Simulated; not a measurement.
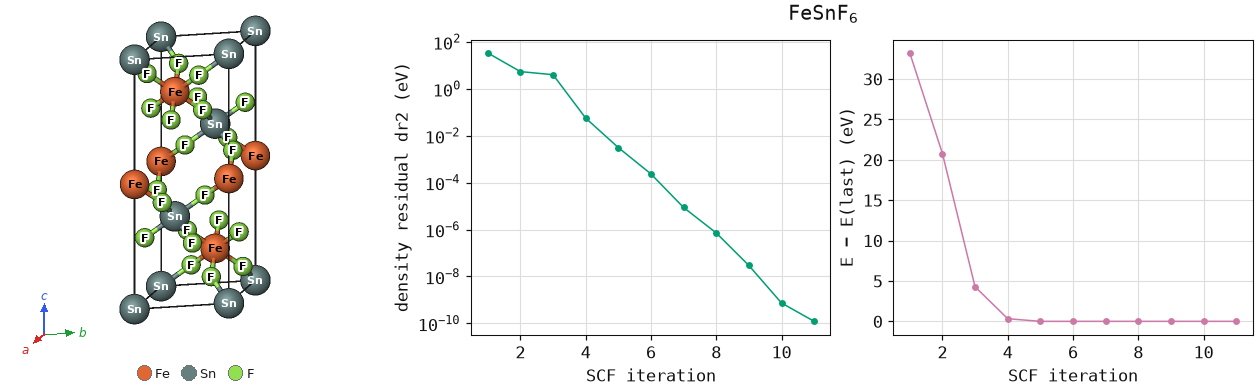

Beside the plot: the structure in its conventional cell.

The plot shows the SCF iterations of a calculation: density residual dr2, Harris–Foulkes energy less its last value. dr2 is the charge part; the magnetisation has a residual of its own.

FeSnF6 (8 atoms in the cell), run with an electronic-structure code.

```
crystal:
  lattice:
    - [1.85465854, 1.07078761, 3.26861802]
    - [-1.85465854, 1.07078761, 3.26861802]
    - [0.0, -2.14157521, 3.26861802]
  atoms:
    - { symbol: Fe, position: [0.5, 0.5, 0.5], spin: 3.8 }
    - { symbol: Sn, position: [0.0, 0.0, 0.0] }
    - { symbol: F, position: [0.3628582339, 0.7486142733, 0.1365876034] }
    - { symbol: F, position: [0.1365876034, 0.3628582339, 0.7486142733] }
    - { symbol: F, position: [0.7486142733, 0.1365876034, 0.3628582339] }
    - { symbol: F, position: [0.6371417661, 0.2513857267, 0.8634123966] }
    - { symbol: F, position: [0.8634123966, 0.6371417661, 0.2513857267] }
    - { symbol: F, position: [0.2513857267, 0.8634123966, 0.6371417661] }
basis:
  ecutwfc: 420
kpoints:
  mp_grid: { grid: [12, 12, 12] }
hamiltonian:
  xc: pbesol
scf:
  occupations: { method: gaussian, width: 0.1 }
  max_iter: 50
output:
  forces: true
  eigenvalues: true
  stress: true
magnetization:
  spin_polarized: true
```

Command:
```bash
dft run input.yaml --threads 1 --pin off --max-ram 2560MiB --backend cpu --events-out ev --progress --plain --runs-dir out
```

Q: How did this run end?

A: Converged, in 11 iterations. The residual falls at every step.

Q: Is anything amiss with this input?

A: The input holds a fault (a lattice far too small). The SCF closed all the same, which doesn't make the results meaningful for the real system.

The run behind this (8 atoms in its input) took 2.7 min of wall time on one thread of Arm Neoverse V1, with a peak memory of 0.96 GiB. The host was shared, so the time is rough. The program was a development build.
